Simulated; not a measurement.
# ZrO2 (P2_1/c): the host for defect calculations, part 2 of 2

Aim: the runs on the perfect crystal ZrO2 (P2_1/c) that a defect calculation needs first.

Plane-wave PAW DFT, PBEsol; relaxation of the host's cell and atoms; PAW set soft_1 (the session's first sound run).

So far. Step 3 (Dielectric tensors of the host): The principal values of the electronic dielectric tensor are 5.00, 5.46 and 5.47. The principal values of the static dielectric tensor are 16.87, 21.49 and 23.57.

**4. Defect free supercell relaxed in its symmetry**

This step: plane-wave PAW DFT, PBEsol; relaxation of the defect-free supercell in its symmetry; PAW set soft_1.

System of this step: ZrO2 (P2_1/c). The cell holds 96 atoms: 32 Zr and 64 O. Its edges and angles: a = 10.256 Å, b = 10.422 Å, c = 10.592 Å, α = 90.0°, β = 99.6°, γ = 90.0°.

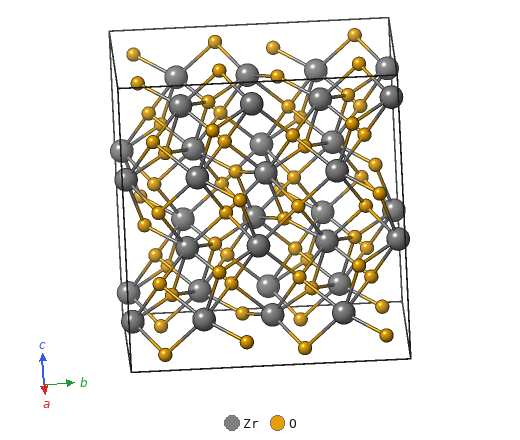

The cell of this step (zirconium grey, oxygen orange).

pristine.symmetric/input.yaml

```yaml
crystal:
  lattice:
    - [10.2558166326, 0.0, -0.0142250002]
    - [0.0, 10.4224558418, 0.0]
    - [-1.7533992534, 0.0, 10.4458632085]
  atoms:
    - { symbol: Zr, position: [0.3614241131, 0.478364186, 0.3952631657] }
    - { symbol: Zr, position: [0.3614241131, 0.271635814, 0.1452631656] }
    - { symbol: Zr, position: [0.1385758869, 0.228364186, 0.3547368343] }
    - { symbol: Zr, position: [0.1385758869, 0.021635814, 0.1047368344] }
    - { symbol: O, position: [0.0349890657, 0.0817622649, 0.4206735136] }
    - { symbol: O, position: [0.0349890657, 0.1682377351, 0.1706735136] }
    - { symbol: O, position: [0.2756693928, 0.1288590222, 0.0102436683] }
    - { symbol: O, position: [0.2243306072, 0.3788590222, 0.2397563318] }
    - { symbol: O, position: [0.2756693928, 0.1211409778, 0.2602436682] }
    - { symbol: O, position: [0.2243306072, 0.3711409778, 0.4897563318] }
    - { symbol: O, position: [0.4650109343, 0.3317622649, 0.3293264864] }
    - { symbol: O, position: [0.4650109343, 0.4182377351, 0.0793264864] }
    - { symbol: Zr, position: [0.3614241131, 0.478364186, 0.8952631656] }
    - { symbol: Zr, position: [0.3614241131, 0.271635814, 0.6452631656] }
    - { symbol: Zr, position: [0.1385758869, 0.228364186, 0.8547368343] }
    - { symbol: Zr, position: [0.1385758869, 0.021635814, 0.6047368344] }
    - { symbol: O, position: [0.0349890657, 0.0817622649, 0.9206735136] }
    - { symbol: O, position: [0.0349890657, 0.1682377351, 0.6706735135] }
    - { symbol: O, position: [0.2756693928, 0.1288590222, 0.5102436682] }
    - { symbol: O, position: [0.2243306072, 0.3788590222, 0.7397563318] }
    - { symbol: O, position: [0.2756693928, 0.1211409778, 0.7602436682] }
    - { symbol: O, position: [0.2243306072, 0.3711409778, 0.9897563318] }
    - { symbol: O, position: [0.4650109343, 0.3317622649, 0.8293264865] }
    - { symbol: O, position: [0.4650109343, 0.4182377351, 0.5793264864] }
    - { symbol: Zr, position: [0.3614241131, 0.978364186, 0.3952631657] }
    - { symbol: Zr, position: [0.3614241131, 0.771635814, 0.1452631656] }
    - { symbol: Zr, position: [0.1385758869, 0.728364186, 0.3547368343] }
    - { symbol: Zr, position: [0.1385758869, 0.521635814, 0.1047368344] }
    - { symbol: O, position: [0.0349890657, 0.5817622649, 0.4206735136] }
    - { symbol: O, position: [0.0349890657, 0.6682377351, 0.1706735136] }
[... 60 atom lines left out ...]
    - { symbol: O, position: [0.7756693928, 0.6288590222, 0.5102436682] }
    - { symbol: O, position: [0.7243306072, 0.8788590222, 0.7397563318] }
    - { symbol: O, position: [0.7756693928, 0.6211409778, 0.7602436682] }
    - { symbol: O, position: [0.7243306072, 0.8711409778, 0.9897563318] }
    - { symbol: O, position: [0.9650109343, 0.8317622649, 0.8293264865] }
    - { symbol: O, position: [0.9650109343, 0.9182377351, 0.5793264864] }
basis:
  ecutwfc: 420
  xc_grid: 2
hamiltonian:
  xc: pbesol
  pseudopotentials: { kind: paw, paw: { folder: soft_1 }, xc_functional: pbe }
kpoints:
  mp_grid: { grid: [1, 1, 1] }
scf:
  occupations: { method: fermi_dirac, width: 0.01 }
  max_iter: 100
  lower_state_search: "off"
output:
  forces: true
relax:
  f_tol: 0.015
  max_steps: 60
  escape_saddle: false
checkpoint:
  write: "../pristine.symmetric.run"
  compress: false
  write_wavefunctions: false
  write_every: 100000
```

Started as:

```sh
dft run input.yaml --threads 32 --pin off --max-ram 84787MiB --backend cuda --events-out ev --progress --plain --runs-dir out --max-vram 78GiB
```

Numbers of over 12 decimals in the logs are rounded to 6 here.

Output:

```text
[...]
device memory: the entry about to start is reckoned to put 3.7 GiB on a device that reports 171.8 GiB free (of which the cap on the GPU budget leaves the run 78.0 GiB)
GPU FFT provider: cuFFT
GPU libraries: cuBLAS 13.8.1, cuFFT 12.4.0, cuSOLVER 12.3.2
GPU matrix products: emulated (plane waves: as basis.precision tells), large ones in fixed point in workspaces of 1.00 GiB
Crystal: 96 atoms, lattice volume = 1116.307 Å³
Basis set: ecut = 420 eV, 21833 PW (Γ), exchange–correlation on 144×144×144 points (8 copies of the dense FFT grid, shifted against one another)
Bands: 480, of which v1, the nominal top of the filled ones, is band 384 counted from 1 (383 counted from 0)
Symmetry: 32 space group operations
[...]
k-points: 1
[...]
GPU buffer pool allocated for 373248 grid points (all kernels)
GPU transforms: local potential and band sums: pruned to the plane-wave sphere, on 72×72×72
[...]
SCF iter   1: F=—  HF=-168188.908416 eV  |Δ(HF+E_count)|=         —  Δρ=5.21e-2  dr2=2.77e1  Hψ=1729
[...]
SCF iter   9: F=-168185.457623 eV  HF=-168185.457623 eV  |Δ(HF+E_count)|=   1.11e-5  Δρ=4.83e-6  dr2=2.88e-7  Hψ=1438
SCF 1 converged in 9 iterations: F = -168185.457623 eV  dr2 = 2.88e-7
[...]
relax step   1: F+E_penalty+E_count = -168185.45762338 eV  Δ(F+E_penalty+E_count) = +0.000e0 eV  max|allowed force component| = 1.384e-2 eV/Å  Δτ_max = 0.0000 Å  (9 SCF iters, dr2 threshold 5.63e-6 eV, accepted)
[...]
SCF iter   3: F=-168185.457623 eV  HF=-168185.457623 eV  |Δ(HF+E_count)|=   1.15e-7  Δρ=2.12e-6  dr2=4.31e-8  Hψ=1252
SCF 2 converged in 3 iterations: F = -168185.457623 eV  dr2 = 4.31e-8
relax step   2: F+E_penalty+E_count = -168185.45762342 eV  Δ(F+E_penalty+E_count) = -3.848e-8 eV  max|allowed force component| = 1.384e-2 eV/Å  Δτ_max = 0.0000 Å  (3 SCF iters, accepted)
SCF converged after 3 iterations
Free energy (F): -168185.457623 eV
[...]
Internal energy: -168185.457623 eV  (E = F + TS)
E sigma→0 (E₀):  -168185.457623 eV
Fermi energy:    12.244474 eV
[...]
--- Forces (eV/Å), atoms counted from 1 ---
  atom   1  Zr     0.01168384    -0.01383824     0.00984168
  atom   2  Zr     0.01168384     0.01383824     0.00984168
  atom   3  Zr    -0.01168384    -0.01383824    -0.00984168
  atom   4  Zr    -0.01168384     0.01383824    -0.00984168
  atom   5  O      0.00043025    -0.00131157     0.01136325
  atom   6  O      0.00043025     0.00131157     0.01136325
  [... 90 more lines of this table ...]
  max |Σ_I F_I| component: 1.11e-17 eV/Å
--- Relaxed structure (2 steps of the walk, 2 accepted, 0 SCFs on fresh bases) ---
  F+E_penalty+E_count = -168185.45762342 eV   max|allowed force component| = 1.384e-2 eV/Å
  atoms:
    - { symbol: Zr, position: [0.3614241131, 0.478364, 0.395263] }
    - { symbol: Zr, position: [0.361424, 0.271635814, 0.145263] }
    - { symbol: Zr, position: [0.1385758869, 0.228364, 0.354737] }
    - { symbol: Zr, position: [0.138576, 0.021636, 0.104737] }
    - { symbol: O, position: [0.0349890657, 0.081762, 0.420674] }
    - { symbol: O, position: [0.0349890657, 0.168238, 0.170674] }
  [... 90 more lines of this table ...]
```

It took 1.7 s on 1 × NVIDIA GB200 with 32 threads of Arm Neoverse V2, shared host; peak memory 1.1 GiB; 4.8 s of CPU time.

Hardly anything moved in the relaxation; the energy changed by under 0.2 meV an atom.

**5. Defect free supercell relaxed from displaced atoms**

This step: plane-wave PAW DFT, PBEsol; relaxation of the defect-free supercell from random displacements, a test of the host's stability; PAW set soft_1.

pristine.rattled/input.yaml, as its differences from pristine.symmetric/input.yaml of step 4:

```diff
@@ -59,6 +59,6 @@
   f_tol: 0.015
-  max_steps: 60
-  escape_saddle: false
+  max_steps: 120
+  random_displacement: { amplitude: 0.06, seed: 8021 }
 checkpoint:
-  write: "../pristine.symmetric.run"
+  write: "../pristine.rattled.run"
   compress: false
```

Output:

```text
[...]
Crystal: 96 atoms, lattice volume = 1116.307 Å³
Basis set: ecut = 420 eV, 21833 PW (Γ), exchange–correlation on 144×144×144 points (8 copies of the dense FFT grid, shifted against one another)
Bands: 480, of which v1, the nominal top of the filled ones, is band 384 counted from 1 (383 counted from 0)
Symmetry: 1 space group operations
k-points: 1
[...]
SCF iter   1: F=—  HF=-168186.864442 eV  |Δ(HF+E_count)|=         —  Δρ=5.30e-2  dr2=2.90e1  Hψ=1744
[...]
SCF iter   2: F=—  HF=-168184.059005 eV  |Δ(HF+E_count)|=    2.81e0  Δρ=3.11e-2  dr2=9.62e0  Hψ=781
[...]
SCF iter  10: F=-168182.878859 eV  HF=-168182.878859 eV  |Δ(HF+E_count)|=   2.06e-7  Δρ=7.04e-6  dr2=5.65e-7  Hψ=1445
SCF 1 converged in 10 iterations: F = -168182.878859 eV  dr2 = 5.65e-7
[...]
relax step   1: F+E_penalty+E_count = -168182.87885922 eV  Δ(F+E_penalty+E_count) = +0.000e0 eV  max|allowed force component| = 1.730e0 eV/Å  Δτ_max = 0.0000 Å  (10 SCF iters, dr2 threshold 5.63e-6 eV, accepted)
[...]
relax step   2: F+E_penalty+E_count = -168184.62060964 eV  Δ(F+E_penalty+E_count) = -1.742e0 eV  max|allowed force component| = 1.116e0 eV/Å  Δτ_max = 0.1252 Å  (6 SCF iters, dr2 threshold 1.00e-4 eV, accepted)
relax step   3: F+E_penalty+E_count = -168185.45674223 eV  Δ(F+E_penalty+E_count) = -8.361e-1 eV  max|allowed force component| = 3.619e-2 eV/Å  Δτ_max = 0.0905 Å  (5 SCF iters, dr2 threshold 7.78e-5 eV, accepted)
relax step   4: F+E_penalty+E_count = -168185.45676051 eV  Δ(F+E_penalty+E_count) = -1.828e-5 eV  max|allowed force component| = 3.610e-2 eV/Å  Δτ_max = 0.0000 Å  (5 SCF iters, accepted)
[...]
SCF iter   1: F=—  HF=-168185.455008 eV  |Δ(HF+E_count)|=         —  Δρ=4.49e-4  dr2=1.40e-3  Hψ=823
[...]
SCF iter   2: F=—  HF=-168185.454820 eV  |Δ(HF+E_count)|=   1.88e-4  Δρ=2.42e-4  dr2=3.94e-4  Hψ=552
[...]
SCF iter   7: F=-168185.458837 eV  HF=-168185.458837 eV  |Δ(HF+E_count)|=   1.55e-8  Δρ=8.60e-7  dr2=7.47e-9  Hψ=1124
SCF 5 converged in 7 iterations: F = -168185.458837 eV  dr2 = 7.47e-9
[...]
relax step   5: F+E_penalty+E_count = -168185.45883670 eV  Δ(F+E_penalty+E_count) = -2.076e-3 eV  max|allowed force component| = 5.051e-3 eV/Å  Δτ_max = 0.0086 Å  (7 SCF iters, accepted)
SCF converged after 7 iterations
Free energy (F): -168185.458837 eV
[...]
Internal energy: -168185.458837 eV  (E = F + TS)
E sigma→0 (E₀):  -168185.458837 eV
Fermi energy:    12.244698 eV
[...]
--- Forces (eV/Å), atoms counted from 1 ---
  atom   1  Zr    -0.00131546    -0.00008922     0.00102453
  atom   2  Zr    -0.00128654    -0.00039422     0.00166895
  atom   3  Zr     0.00071573    -0.00018251     0.00048686
  atom   4  Zr    -0.00021253    -0.00174330     0.00300548
  atom   5  O      0.00000014     0.00115070     0.00021631
  atom   6  O      0.00032460    -0.00051253    -0.00023337
  [... 90 more lines of this table ...]
  max |Σ_I F_I| component: 4.37e-5 eV/Å
--- Relaxed structure (5 steps of the walk, 5 accepted, 0 SCFs on fresh bases) ---
  F+E_penalty+E_count = -168185.45883670 eV   max|allowed force component| = 5.051e-3 eV/Å
  atoms:
    - { symbol: Zr, position: [0.361800, 0.477828, 0.395722] }
    - { symbol: Zr, position: [0.361804, 0.271386, 0.145719] }
    - { symbol: Zr, position: [0.138909, 0.227827, 0.355185] }
    - { symbol: Zr, position: [0.138918, 0.021399, 0.105174] }
    - { symbol: O, position: [0.035155, 0.081750, 0.421542] }
    - { symbol: O, position: [0.035151, 0.167460, 0.171556] }
  [... 90 more lines of this table ...]
```

It took 3.6 s on 1 × NVIDIA GB200 with 32 threads; peak memory 1.1 GiB; 13 s of CPU time.

The steps of the relaxation:

| step | energy less that of the first step (eV) | largest force component (eV/Å) |
| --- | --- | --- |
| 1 | 0.0000 | 1.7305 |
| 2 | -1.7418 | 1.1160 |
| 3 | -2.5779 | 0.0362 |
| 4 | -2.5779 | 0.0361 |
| 5 | -2.5800 | 0.0051 |

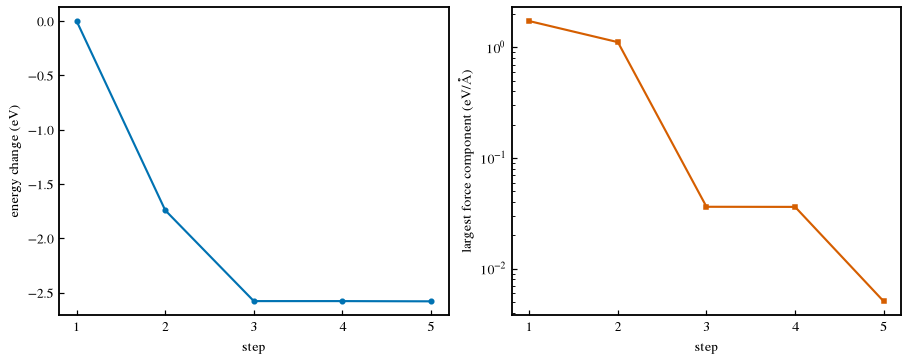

Energy and largest force along the relaxation.

The relaxation ends 27 meV an atom lower than the displaced start, with a largest force component of 0.0051 eV/Å.

**6. Host on a dense mesh**

This step: plane-wave PAW DFT, PBEsol; single point of the defect-free host, a test of the k-point sampling; PAW set soft_1.

System of this step: ZrO2 (P2_1/c). The structure is monoclinic, space group P2_1/c (No. 14). The conventional cell has a = 5.128 Å, b = 5.211 Å, c = 5.296 Å, α = 90.00°, β = 99.61°, γ = 90.00°. Zr has 7 O at 2.05 to 2.25 Å nearest. Nearest to O lie 3 Zr at 2.05 to 2.15 Å. O has 4 Zr at 2.15 to 2.25 Å nearest. Farther neighbours and most contacts between anions are not listed.

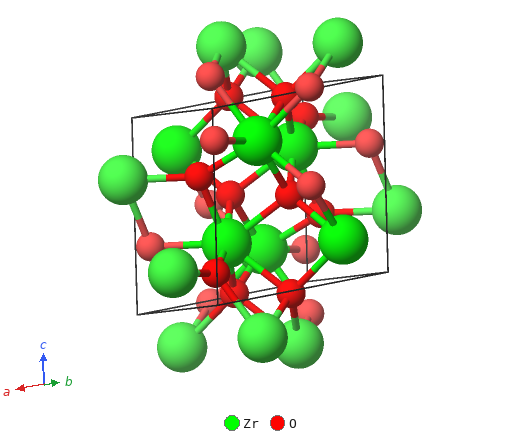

The cell of this step (zirconium green, oxygen red). Some periodic images of atoms are drawn too.

dense/input.yaml

```yaml
crystal:
  lattice:
    - [5.1279083163, 0.0, -0.0071125001]
    - [0.0, 5.2112279209, 0.0]
    - [-0.8766996267, 0.0, 5.2229316043]
  atoms:
    - { symbol: Zr, position: [0.7228482262, 0.956728372, 0.7905263313] }
    - { symbol: Zr, position: [0.7228482262, 0.543271628, 0.2905263313] }
    - { symbol: Zr, position: [0.2771517738, 0.456728372, 0.7094736687] }
    - { symbol: Zr, position: [0.2771517738, 0.043271628, 0.2094736687] }
    - { symbol: O, position: [0.0699781314, 0.1635245298, 0.8413470271] }
    - { symbol: O, position: [0.0699781314, 0.3364754702, 0.3413470271] }
    - { symbol: O, position: [0.5513387855, 0.2577180443, 0.0204873365] }
    - { symbol: O, position: [0.4486612145, 0.7577180443, 0.4795126635] }
    - { symbol: O, position: [0.5513387855, 0.2422819557, 0.5204873365] }
    - { symbol: O, position: [0.4486612145, 0.7422819557, 0.9795126635] }
    - { symbol: O, position: [0.9300218686, 0.6635245298, 0.6586529729] }
    - { symbol: O, position: [0.9300218686, 0.8364754702, 0.1586529729] }
basis:
  ecutwfc: 420
  xc_grid: 2
hamiltonian:
  xc: pbesol
  pseudopotentials: { kind: paw, paw: { folder: soft_1 }, xc_functional: pbe }
kpoints:
  mp_grid: { grid: [6, 6, 6] }
scf:
  occupations: { method: fermi_dirac, width: 0.01 }
  max_iter: 100
  lower_state_search: "off"
checkpoint:
  write: "../dense.run"
  compress: false
  write_wavefunctions: false
  write_every: 100000
```

Output:

```text
[...]
GPU FFT provider: cuFFT
GPU libraries: cuBLAS 13.8.1, cuFFT 12.4.0, cuSOLVER 12.3.2
[...]
Crystal: 12 atoms, lattice volume = 139.538 Å³
Basis set: ecut = 420 eV, 2735 PW (Γ), exchange–correlation on 72×72×72 points (8 copies of the dense FFT grid, shifted against one another)
Bands: 60, of which v1, the nominal top of the filled ones, is band 48 counted from 1 (47 counted from 0)
Symmetry: 4 space group operations
[...]
k-points: 80 of 216
[...]
GPU buffer pool allocated for 46656 grid points (all kernels)
[...]
SCF iter   1: F=—  HF=-21023.644070 eV  |Δ(HF+E_count)|=         —  Δρ=5.20e-2  dr2=3.43e0  Hψ=17641
[...]
SCF iter   9: F=-21023.217648 eV  HF=-21023.217648 eV  |Δ(HF+E_count)|=   1.36e-6  Δρ=4.48e-6  dr2=3.27e-8  Hψ=13022
SCF 1 converged in 9 iterations: F = -21023.217648 eV  dr2 = 3.27e-8
[...]
SCF converged after 9 iterations
Free energy (F): -21023.217648 eV
[...]
Internal energy: -21023.217648 eV  (E = F + TS)
E sigma→0 (E₀):  -21023.217648 eV
Fermi energy:    12.242516 eV
[...]
```

Run time: 1.4 s. Hardware: 1 × NVIDIA GB200 with 32 threads; peak memory 0.95 GiB; 3.7 s of CPU time.

**7. Defect free supercell at the zone centre**

System of this step: ZrO2 (P2_1/c). The cell holds 96 atoms: 32 Zr and 64 O. Its edges and angles: a = 10.256 Å, b = 10.422 Å, c = 10.592 Å, α = 90.0°, β = 99.6°, γ = 90.0°.

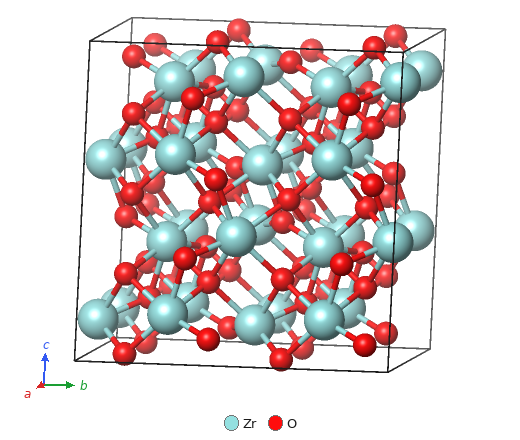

The cell of this step (zirconium light teal, oxygen red).

pristine.sampling_gamma/input.yaml, as its differences from pristine.rattled/input.yaml of step 5:

```diff
@@ -55,10 +55,4 @@
   lower_state_search: "off"
-output:
-  forces: true
-relax:
-  f_tol: 0.015
-  max_steps: 120
-  random_displacement: { amplitude: 0.06, seed: 8021 }
 checkpoint:
-  write: "../pristine.rattled.run"
+  write: "../pristine.sampling_gamma.run"
   compress: false
```

Output:

```text
[...]
GPU FFT provider: cuFFT
GPU libraries: cuBLAS 13.8.1, cuFFT 12.4.0, cuSOLVER 12.3.2
[...]
Crystal: 96 atoms, lattice volume = 1116.307 Å³
Basis set: ecut = 420 eV, 21833 PW (Γ), exchange–correlation on 144×144×144 points (8 copies of the dense FFT grid, shifted against one another)
Bands: 480, of which v1, the nominal top of the filled ones, is band 384 counted from 1 (383 counted from 0)
Symmetry: 32 space group operations
[...]
k-points: 1
[...]
GPU buffer pool allocated for 373248 grid points (all kernels)
[...]
SCF iter   1: F=—  HF=-168188.908422 eV  |Δ(HF+E_count)|=         —  Δρ=5.21e-2  dr2=2.77e1  Hψ=1729
[...]
SCF iter  10: F=-168185.457623 eV  HF=-168185.457623 eV  |Δ(HF+E_count)|=   2.63e-7  Δρ=8.47e-7  dr2=8.34e-9  Hψ=1172
SCF 1 converged in 10 iterations: F = -168185.457623 eV  dr2 = 8.34e-9
[...]
SCF converged after 10 iterations
Free energy (F): -168185.457623 eV
[...]
Internal energy: -168185.457623 eV  (E = F + TS)
E sigma→0 (E₀):  -168185.457623 eV
Fermi energy:    12.244472 eV
[...]
```

It took 1.4 s on 1 × NVIDIA GB200 with 32 threads; peak memory 1.1 GiB.

**8. Outcome**

| Property | Result |
| --- | --- |
| primitive cell vectors, lengths | 5.128, 5.211, 5.296 Å |
| electronic dielectric constant | principal values (5.00, 5.46, 5.47) |
| static dielectric constant | principal values (16.87, 21.49, 23.57) |
| gap on the k-mesh of the response run (PBEsol) | 3.63 eV |
| supercell relaxed in its symmetry less the displaced and relaxed one | 0.001 eV |
| energy an atom at the zone centre alone less that on the dense mesh | 0.003 eV |

Step 5: The energy fell by 2.580 eV from the randomly displaced start; against the sites as typed, O42 ends farthest off, by 0.01 Å, once the mean shift is taken out. The displaced cell ends within 0.01 eV of the symmetric one relaxed in its symmetry, so no lower structure shows in this supercell. The k-mesh can miss the band edges, so this gap is an upper bound at this level. All at zero temperature.

[Logs are printed without paths, hosts, clocks, repeated set-up lines and the standing remarks that a program may print on its own settings, such as how far it seeks lower states.]

[Hosts, paths, dates, database ids (printed as entryN), source tags and the programs' standing remarks are cut or masked in the printed files.]

[Runs of the host that timed out are not shown.]

[For some hosts the program warned that the k-mesh of the response run may be too coarse for force constants and the static dielectric constant; such warnings are not always shown.]
